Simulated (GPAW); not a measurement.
Two runs on PbIF.

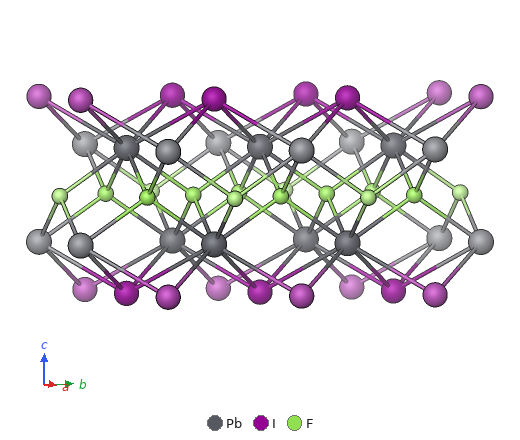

The structure (lead dark grey, iodine purple, fluorine green). 1×2×1 cells are drawn. Some periodic images of atoms are drawn too.

The cell holds 6 atoms: 2 Pb, 2 I and 2 F. Cell: a = 4.237 Å, b = 4.237 Å, c = 16.900 Å, α = 90.0°, β = 90.0°, γ = 90.0°. It derives from PbIF. Vacuum lies along c.

```xyz
6
Lattice="4.2374 0.0000 0.0000 0.0000 4.2374 0.0000 0.0000 0.0000 16.9000" Properties=species:S:1:pos:R:3
Pb    2.1187    0.0000    9.8925
Pb    0.0000    2.1187    7.0075
I     2.1187    0.0000    5.4841
I     0.0000    2.1187   11.4159
F     0.0000    0.0000    8.4500
F     2.1187    2.1187    8.4500
```

 Spin-orbit coupling is left out unless a run names it.

The first (GPAW, one-shot HSE06 on LDA, PAW, 8×8×1 mesh, static) moved the gap on the mesh from 2.15 eV to 3.13 eV.

**Question.** What gap does the second give (GPAW, G0W0 on LDA, extrapolated in the cutoff, PAW, 8×8×1 mesh, screening to 80 eV, full frequency, Hilbert transform)?

3.85 eV, that is +0.72 eV from the first. The hybrid holds a fixed share of exchange, while G0W0 computes the screening of this system.

These stock PAW sets were not made for GW; the filled d or f shell of I lies in the frozen core, which bears on start and correction.

In the G0W0, extrapolated in the cutoff run levels were corrected at 2 k points alone, so a gap called «on the mesh» is the least over those, and an edge elsewhere would be missed.

Measured cost of this study's runs, whether or not they are used above (GPAW, PbIF, 6 atoms, k-mesh 8×8×1, cutoff 600 eV), all on 8 MPI ranks of Arm Neoverse V2, shared host:

| run | level | bands | screening cutoff | frequencies | wall time |
| --- | --- | --- | --- | --- | --- |
| SCF | LDA | – | – | – | 19 s |
| states at fixed density | LDA | 503 | – | – | 13 min |
| hybrid levels | HSE06 on LDA | – | – | – | 6.8 s |
| G0W0 | LDA | – | 80 eV | full frequency | 32 min |

Each time is that of one step. Some steps read the files of earlier runs, which need not all be listed here.

[Paths, hosts, dates, memory and timing lines, banners, echoed tables and standing remarks are left out of the program output.]

[Logs are printed without paths, hosts, clocks, repeated set-up lines and the standing remarks that a program may print on its own settings, such as how far it seeks lower states.]

[Runs of the session that timed out or met a known fault of the program may be left out.]

[Hosts, paths, dates, database ids (printed as entryN), source tags and the programs' standing remarks are cut or masked in the printed files.]
